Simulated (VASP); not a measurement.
# How PAW data sets and SCF solver change a VASP run on Pb (Lead), part 2 of 2

How sensitive are energy and pressure of Pb (Lead) to the PAW data sets and SCF solver? The series runs use LDA. The start is a cell from a database of measured crystal structures.

VASP 6.6.1, plane waves and PAW; the level of theory is named at each step.

Still holding for the runs below: The k-mesh is coarse for a metal.

So far. Step 8 (SCF solver: ALGO = Fast): Against the first of the series the energy stays within 0.01 meV an atom; the pressure moves by +0.07 GPa, after 13 cycles in 2.8 s. Step 9 (SCF solver: ALGO = VeryFast): Against the first of the series the energy stays within 0.01 meV an atom; the pressure moves by +0.04 GPa, after 20 cycles in 3.2 s.

## (10) SCF solver: ALGO = All

Level of this step: LDA; plane waves and PAW (Pb_d) (VASP).

Input file INCAR:

```
SYSTEM = Pb
PREC = Accurate
ENCUT = 400
EDIFF = 1E-06
NELM = 100
ISMEAR = -1
SIGMA = 0.05
LREAL = .FALSE.
ALGO = All
GGA = CA
NBANDS = 13
LORBIT = 11
LWAVE = .FALSE.
LCHARG = .FALSE.
KPAR = 2
ISIF = 2
```

Input file POSCAR:

```
Pb
1.0
    0.0000000000      2.4750200000      2.4750200000
    2.4750200000      0.0000000000      2.4750200000
    2.4750200000      2.4750200000      0.0000000000
Pb
1
Direct
    0.0000000000      0.0000000000      0.0000000000
```

Input file KPOINTS:

```
Automatic mesh
0
Gamma
9 9 9
0 0 0
```

PAW data sets: Pb_d (PBE family, release 64).

Launch:

```bash
$ mpirun -np 2 vasp_std
```

The program printed:

```text
[... set-up lines as in an earlier step ...]
 entering main loop
       N       E                     dE             d eps       ncg     rms           ort
DAV:   1     0.992177475913E+02    0.99218E+02   -0.63126E+03   455   0.123E+03
DAV:   2     0.178100644489E+00   -0.99040E+02   -0.96099E+02   455   0.283E+02
DAV:   3    -0.423586602648E+01   -0.44140E+01   -0.44034E+01   455   0.678E+01
DAV:   4    -0.433209944259E+01   -0.96233E-01   -0.96214E-01   455   0.105E+01
DAV:   5    -0.433663436071E+01   -0.45349E-02   -0.45348E-02   455   0.209E+00
SDA:   6    -0.426788767565E+01    0.68747E-01   -0.45348E-02   455   0.205E+00   0.000E+00
 gam= 0.000 g(H,U,f)=  0.183E+00 0.220E-01 0.547E-04 ort(H,U,f) = 0.000E+00 0.000E+00 0.000E+00
 gam= 0.000 trial= 0.400  step=  0.2268 mean=  0.4000
CGA:   7    -0.429115705456E+01   -0.23269E-01   -0.23298E-01   455   0.136E-01  -0.158E-03
 gam= 0.066 g(H,U,f)=  0.727E-02 0.626E-02 0.215E-04 ort(H,U,f) =-0.119E-01 0.117E-01 0.362E-04
 gam= 0.066 trial= 0.383  step=  0.9085 mean=  0.3827
[...]
gam= 0.439 trial= 0.459  step=  0.5131 mean=  0.4591
CGA:  10    -0.429850742077E+01   -0.29575E-03   -0.29573E-03   455   0.253E-03   0.357E-06
 gam= 0.219 g(H,U,f)=  0.253E-03 0.978E-07 0.375E-08 ort(H,U,f) =-0.450E-05 0.474E-05 0.120E-06
 gam= 0.219 trial= 0.465  step=  0.4318 mean=  0.4645
CGA:  11    -0.429856208953E+01   -0.54669E-04   -0.54669E-04   455   0.258E-04  -0.186E-08
 gam= 0.102 g(H,U,f)=  0.257E-04 0.741E-07 0.520E-09 ort(H,U,f) = 0.124E-05-0.125E-05 0.108E-07
 gam= 0.102 trial= 0.461  step=  0.8300 mean=  0.4613
CGA:  12    -0.429857278515E+01   -0.10696E-04   -0.10697E-04   455   0.478E-05  -0.263E-08
 gam= 0.185 g(H,U,f)=  0.466E-05 0.118E-06 0.267E-10 ort(H,U,f) = 0.128E-06-0.130E-06-0.639E-10
 gam= 0.185 trial= 0.498  step=  0.6015 mean=  0.4981
CGA:  13    -0.429857422126E+01   -0.14361E-05   -0.14359E-05   455   0.213E-05   0.677E-09
 gam= 0.447 g(H,U,f)=  0.190E-05 0.233E-06 0.239E-09 ort(H,U,f) =-0.125E-06 0.126E-06-0.158E-09
 gam= 0.447 trial= 0.508  step=  0.7507 mean=  0.5085
CGA:  14    -0.429857502201E+01   -0.80076E-06   -0.80079E-06   455   0.822E-06   0.501E-09
 gam= 0.385 g(H,U,f)=  0.814E-06 0.780E-08 0.868E-12 ort(H,U,f) =-0.520E-07 0.525E-07-0.202E-11
 gam= 0.385 trial= 0.533  step=  0.6925 mean=  0.5327
 final diagonalization occupied
   1 F= -.42985750E+01 E0= -.42969970E+01  d E =-.315603E-02
```

Run time: 2.2 s. Hardware: 2 MPI ranks of Intel Xeon 6975P-C (Granite Rapids), shared host; peak memory 0.24 GiB.

From OUTCAR (step 10):

```text
  Total       -0.3919352     -0.3919352     -0.3919352      0.0000000     -0.0000000     -0.0000000
  in kB      -20.7089818    -20.7089818    -20.7089818      0.0000000     -0.0000000     -0.0000000
  external PRESSURE =     -20.7089818 kB  Pullay stress =       0.0000000 kB

 POSITION                                       TOTAL-FORCE (eV/Angst)
 -----------------------------------------------------------------------------------
      0.00000      0.00000      0.00000         0.000000      0.000000      0.000000
 -----------------------------------------------------------------------------------
    total drift:                               -0.000000      0.000000     -0.000000

  FREE ENERGIE OF THE ION-ELECTRON SYSTEM (eV)
  ---------------------------------------------------
  free  energy   TOTEN  =        -4.2985750220 eV

  energy  without entropy=       -4.2954189919  energy(sigma->0) =       -4.29699701

[... 2 parts as in an earlier step ...]

[... 1 further part left out ...]
[key lines of the parts left out:]
E-fermi :   6.7995
```

Against the first of the series the energy stays within 0.01 meV an atom; the pressure moves by +0.01 GPa, after 14 cycles in 2.2 s.

## (11) SCF solver: ALGO = Damped

INCAR, as its differences from that of step 10:

```diff
@@ -8,3 +8,3 @@
 LREAL = .FALSE.
-ALGO = All
+ALGO = Damped
 GGA = CA
```

POSCAR is that of step 10.

KPOINTS is that of step 10.

Launch:

```bash
$ mpirun -np 2 vasp_std
```

The program printed:

```text
[... set-up lines as in an earlier step ...]
 entering main loop
       N       E                     dE             d eps       ncg     rms           ort
DAV:   1     0.163715734002E+03    0.16372E+03   -0.57354E+03   455   0.123E+03
DAV:   2     0.387229379760E+02   -0.12499E+03   -0.12156E+03   455   0.325E+02
DAV:   3     0.452080344698E+01   -0.34202E+02   -0.33450E+02   455   0.185E+02
DAV:   4    -0.264733478625E+01   -0.71681E+01   -0.71273E+01   455   0.904E+01
[...]
DMP:  17    -0.429857288840E+01   -0.96341E-06   -0.28442E-05   455   0.793E-05  -0.214E-05
DMP:  18    -0.429857470593E+01   -0.18175E-05   -0.69530E-06   455   0.984E-06   0.198E-05
DMP:  19    -0.429857497911E+01   -0.27318E-06   -0.33115E-06   455   0.969E-06  -0.369E-06
 final diagonalization occupied
   1 F= -.42985750E+01 E0= -.42969971E+01  d E =-.315585E-02
```

Wall time 2.4 s (2 MPI ranks); peak memory 0.23 GiB; 4 s of CPU time.

Parts of OUTCAR (step 11):

```text
  Total       -0.3835382     -0.3835382     -0.3835382     -0.0000000     -0.0000000     -0.0000000
  in kB      -20.2653025    -20.2653025    -20.2653025     -0.0000000     -0.0000000     -0.0000000
  external PRESSURE =     -20.2653025 kB  Pullay stress =       0.0000000 kB

 POSITION                                       TOTAL-FORCE (eV/Angst)
 -----------------------------------------------------------------------------------
      0.00000      0.00000      0.00000        -0.000000     -0.000000     -0.000000
 -----------------------------------------------------------------------------------
    total drift:                               -0.000000      0.000000     -0.000000

  FREE ENERGIE OF THE ION-ELECTRON SYSTEM (eV)
  ---------------------------------------------------
  free  energy   TOTEN  =        -4.2985749791 eV

  energy  without entropy=       -4.2954191251  energy(sigma->0) =       -4.29699705

[... 2 parts as in an earlier step ...]

[... 1 further part left out ...]
[key lines of the parts left out:]
E-fermi :   6.7994
```

Against the first of the series the energy stays within 0.01 meV an atom; the pressure moves by +0.06 GPa, after 19 cycles in 2.4 s.

## (12) SCF solver: AMIX = 0.1, BMIX = 0.01

INCAR, as its differences from that of step 11:

```diff
@@ -8,3 +8,3 @@
 LREAL = .FALSE.
-ALGO = Damped
+ALGO = Normal
 GGA = CA
@@ -16 +16,3 @@
 ISIF = 2
+AMIX = 0.1
+BMIX = 0.01
```

POSCAR is that of step 11.

KPOINTS is that of step 11.

Launch:

```bash
$ mpirun -np 2 vasp_std
```

The program printed:

```text
[... set-up lines as in an earlier step ...]
 entering main loop
       N       E                     dE             d eps       ncg     rms          rms(c)
[... 5 cycles as in an earlier step ...]
DAV:   6    -0.432427886071E+01    0.12356E-01   -0.49489E-03  1152   0.121E+00    0.713E-01
DAV:   7    -0.429916979647E+01    0.25109E-01   -0.80961E-02  1190   0.536E+00    0.137E-01
DAV:   8    -0.429885980734E+01    0.30999E-03   -0.15104E-03  1085   0.564E-01    0.847E-02
DAV:   9    -0.429857484683E+01    0.28496E-03   -0.19713E-04  1185   0.261E-01    0.101E-02
DAV:  10    -0.429857518684E+01   -0.34000E-06   -0.61466E-06  1163   0.427E-02
   1 F= -.42985752E+01 E0= -.42969969E+01  d E =-.315651E-02
```

The job ended after 1.8 s (2 MPI ranks; peak memory 0.23 GiB).

From OUTCAR (step 12):

```text
  Total       -0.3356449     -0.3356449     -0.3356449      0.0000000      0.0000000     -0.0000000
  in kB      -17.7347266    -17.7347266    -17.7347266      0.0000000      0.0000000     -0.0000000
  external PRESSURE =     -17.7347266 kB  Pullay stress =       0.0000000 kB

  FREE ENERGIE OF THE ION-ELECTRON SYSTEM (eV)
  ---------------------------------------------------
  free  energy   TOTEN  =        -4.2985751868 eV

  energy  without entropy=       -4.2954186777  energy(sigma->0) =       -4.29699693

[... 3 parts as in an earlier step ...]

[... 1 further part left out ...]
[key lines of the parts left out:]
E-fermi :   6.7990
```

Against the first of the series the energy stays within 0.01 meV an atom; the pressure moves by +0.31 GPa, after 10 cycles in 1.8 s.

## (13) SCF solver: AMIX = 0.8

INCAR, as its differences from that of step 12:

```diff
@@ -16,3 +16,2 @@
 ISIF = 2
-AMIX = 0.1
-BMIX = 0.01
+AMIX = 0.8
```

POSCAR is that of step 12.

KPOINTS is that of step 12.

Launch:

```bash
$ mpirun -np 2 vasp_std
```

The program printed:

```text
[... set-up lines as in an earlier step ...]
 entering main loop
       N       E                     dE             d eps       ncg     rms          rms(c)
[... 5 cycles as in an earlier step ...]
DAV:   6    -0.430191658025E+01    0.34718E-01   -0.19094E-01  1170   0.846E+00    0.337E-01
DAV:   7    -0.429856667957E+01    0.33499E-02   -0.15349E-02  1165   0.255E+00    0.662E-02
DAV:   8    -0.429856952978E+01   -0.28502E-05   -0.17240E-04  1150   0.127E-01    0.250E-02
DAV:   9    -0.429857431489E+01   -0.47851E-05   -0.84447E-06  1189   0.270E-02    0.441E-03
DAV:  10    -0.429857522941E+01   -0.91452E-06   -0.73178E-07   765   0.157E-02
   1 F= -.42985752E+01 E0= -.42969973E+01  d E =-.315596E-02
```

Run time: 1.8 s. Hardware: 2 MPI ranks; peak memory 0.22 GiB.

Parts of OUTCAR (step 13):

```text
  Total       -0.3792420     -0.3792420     -0.3792420     -0.0000000     -0.0000000      0.0000000
  in kB      -20.0382995    -20.0382995    -20.0382995     -0.0000000     -0.0000000      0.0000000
  external PRESSURE =     -20.0382995 kB  Pullay stress =       0.0000000 kB

 POSITION                                       TOTAL-FORCE (eV/Angst)
 -----------------------------------------------------------------------------------
      0.00000      0.00000      0.00000         0.000000      0.000000      0.000000
 -----------------------------------------------------------------------------------
    total drift:                                0.000000      0.000000     -0.000000

  FREE ENERGIE OF THE ION-ELECTRON SYSTEM (eV)
  ---------------------------------------------------
  free  energy   TOTEN  =        -4.2985752294 eV

  energy  without entropy=       -4.2954192732  energy(sigma->0) =       -4.29699725

[... 2 parts as in an earlier step ...]

[... 1 further part left out ...]
[key lines of the parts left out:]
E-fermi :   6.7995
```

Against the first of the series the energy stays within 0.01 meV an atom; the pressure moves by +0.08 GPa, after 10 cycles in 1.8 s.

## (14) SCF solver: IMIX = 1, AMIX = 0.2

INCAR, as its differences from that of step 13:

```diff
@@ -16,2 +16,3 @@
 ISIF = 2
-AMIX = 0.8
+IMIX = 1
+AMIX = 0.2
```

POSCAR is that of step 13.

KPOINTS is that of step 13.

Launch:

```bash
$ mpirun -np 2 vasp_std
```

The program printed:

```text
[... set-up lines as in an earlier step ...]
 entering main loop
       N       E                     dE             d eps       ncg     rms          rms(c)
[... 5 cycles as in an earlier step ...]
DAV:   6    -0.431704775845E+01    0.19587E-01   -0.12400E-02  1143   0.205E+00    0.596E-01
DAV:   7    -0.430777087841E+01    0.92769E-02   -0.56321E-03  1200   0.134E+00    0.412E-01
DAV:   8    -0.430331980201E+01    0.44511E-02   -0.23886E-03  1175   0.880E-01    0.290E-01
DAV:   9    -0.430111436710E+01    0.22054E-02   -0.10506E-03  1200   0.580E-01    0.209E-01
[...]
DAV:  23    -0.429857846535E+01    0.16976E-05   -0.11874E-07   620   0.350E-03    0.744E-03
DAV:  24    -0.429857737175E+01    0.10936E-05   -0.65935E-08   620   0.283E-03    0.601E-03
DAV:  25    -0.429857666744E+01    0.70432E-06   -0.49008E-08   630   0.244E-03
   1 F= -.42985767E+01 E0= -.42969987E+01  d E =-.315587E-02
```

Run time: 3.2 s. Hardware: 2 MPI ranks; peak memory 0.23 GiB.

From OUTCAR (step 14):

```text
  Total       -0.3801518     -0.3801518     -0.3801518      0.0000000      0.0000000      0.0000000
  in kB      -20.0863707    -20.0863707    -20.0863707      0.0000000      0.0000000      0.0000000
  external PRESSURE =     -20.0863707 kB  Pullay stress =       0.0000000 kB

 POSITION                                       TOTAL-FORCE (eV/Angst)
 -----------------------------------------------------------------------------------
      0.00000      0.00000      0.00000        -0.000000     -0.000000      0.000000
 -----------------------------------------------------------------------------------
    total drift:                                0.000000      0.000000     -0.000000

  FREE ENERGIE OF THE ION-ELECTRON SYSTEM (eV)
  ---------------------------------------------------
  free  energy   TOTEN  =        -4.2985766674 eV

  energy  without entropy=       -4.2954207998  energy(sigma->0) =       -4.29699873

[... 2 parts as in an earlier step ...]

[... 1 further part left out ...]
[key lines of the parts left out:]
E-fermi :   6.7995
```

Against the first of the series the energy stays within 0.01 meV an atom; the pressure moves by +0.07 GPa, after 25 cycles in 3.2 s.

## (15) The SCF solver series as a table

This step: convergence of LDA results with the solver; plane waves and PAW (VASP 6.6.1).

Derived from the runs above.

Differences are taken from the run with ALGO = Normal. Results of the series, by row:

| setting | status | energy less the reference (meV/atom) | pressure (GPa) | SCF cycles | wall time (s) |
| --- | --- | --- | --- | --- | --- |
| ALGO = Normal | converged | 0 | -2.082 | 10 | 2.4 |
| ALGO = Fast | converged | 4.00e-5 | -2.016 | 13 | 2.8 |
| ALGO = VeryFast | converged | 1.30e-4 | -2.04 | 20 | 3.2 |
| ALGO = All | converged | 3.40e-4 | -2.071 | 14 | 2.2 |
| ALGO = Damped | converged | 3.00e-4 | -2.027 | 19 | 2.4 |
| AMIX = 0.1, BMIX = 0.01 | converged | 4.20e-4 | -1.773 | 10 | 1.8 |
| AMIX = 0.8 | converged | 1.00e-4 | -2.004 | 10 | 1.8 |
| IMIX = 1, AMIX = 0.2 | converged | -0.00138 | -2.009 | 25 | 3.2 |

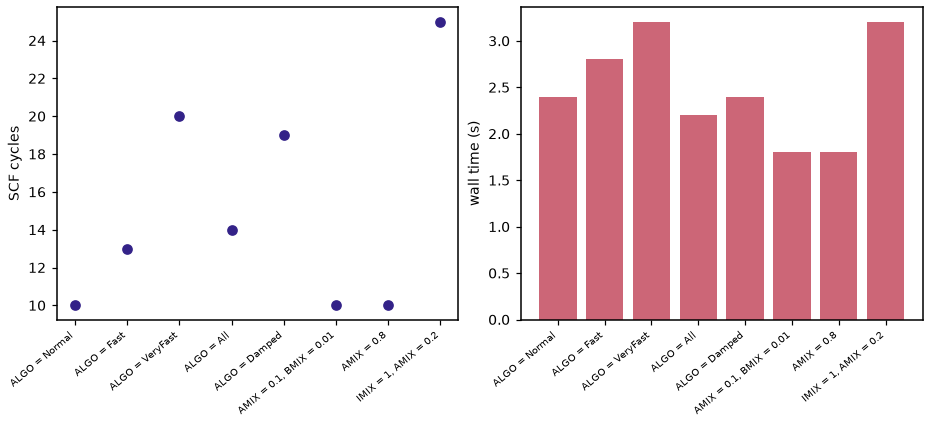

The SCF cycles and the wall time by setting.

## (16) Results

| Item | Value |
| --- | --- |
| spread of the pressure over the PAW data sets | 0.606 GPa |
| fewest SCF cycles | ALGO = Normal; AMIX = 0.1, BMIX = 0.01; AMIX = 0.8 (10) |
| most SCF cycles among converged runs | IMIX = 1, AMIX = 0.2 (25) |
| spread of the pressure over the SCF solver | 0.308 GPa |
| spread of the energy over the SCF solver | 0.0018 meV/atom |

**Reading.** The choice of data set moves the pressure between -2.53 GPa (gw 64: Pb_d_GW) and -1.92 GPa (minimal 64: Pb); all ran at 400 eV. All SCF solvers that converged agree within 0.05 meV an atom. The fastest converged run is AMIX = 0.1, BMIX = 0.01, at 1.8 s against 2.4 s; on a shared host such times are rough. Yet the pressure of AMIX = 0.1, BMIX = 0.01 is +0.31 GPa off: EDIFF tests the energy, which is second order in the error of the density, while the stress is first order. Data sets differ in their zero of energy, so energies are not compared. Forces vanish by symmetry in this cell, so the series can't test them.

[Lines on the potential files, build, host, timing and source positions are cut from VASP's logs without a mark.]

[Logs are printed without paths, hosts, clocks, repeated set-up lines and the standing remarks that a program may print on its own settings, such as how far it seeks lower states.]

[Hosts, paths, dates, database ids (printed as entryN), source tags and the programs' standing remarks are cut or masked in the printed files.]

[A measured line is paired with the nearest computed mode of its activity, which favours agreement.]

[In band tables of VASP the shares of atoms and orbitals are scaled to a sum of 1 inside the atoms' spheres.]
